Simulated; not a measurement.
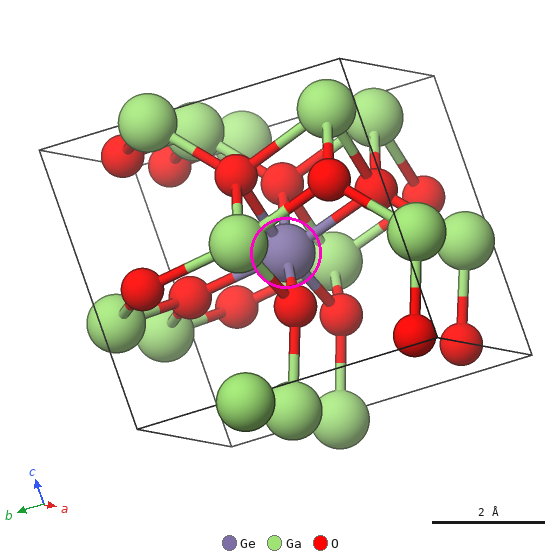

Ball-and-stick drawing of the structure, looking from a general direction. The parallelepiped is the supercell. The host is Ga₂O₃, in a cell of 20 sites, and the cell is neutral. A ring marks the defect's site.

**Where does the cell differ from the host, and how?**

Germanium on a gallium site (a substitutional impurity). It is bonded to six O in a distorted octahedral arrangement at about 1.9 to 2.1 Å.

Calculation details: unnamed code, DFT PBE, scalar-relativistic, plane waves, PAW; plane-wave cutoff 420 eV, k-grid 2×2×2, Gaussian smearing of 0.01 eV, collinear spins.

**Is a magnetic moment found?**

No net moment in this solution; with an odd number of electrons that comes from partly filled bands.

The atoms were relaxed in the host's cell with DFT PBE, scalar-relativistic, plane waves, PAW.

Time and hardware: the PBE relaxation behind this (20 atoms in its input) needed 57 s (wall time) on 4 threads of Arm Neoverse V1, with a peak memory of 0.84 GiB. The machine was shared with other jobs. The program was a development build.
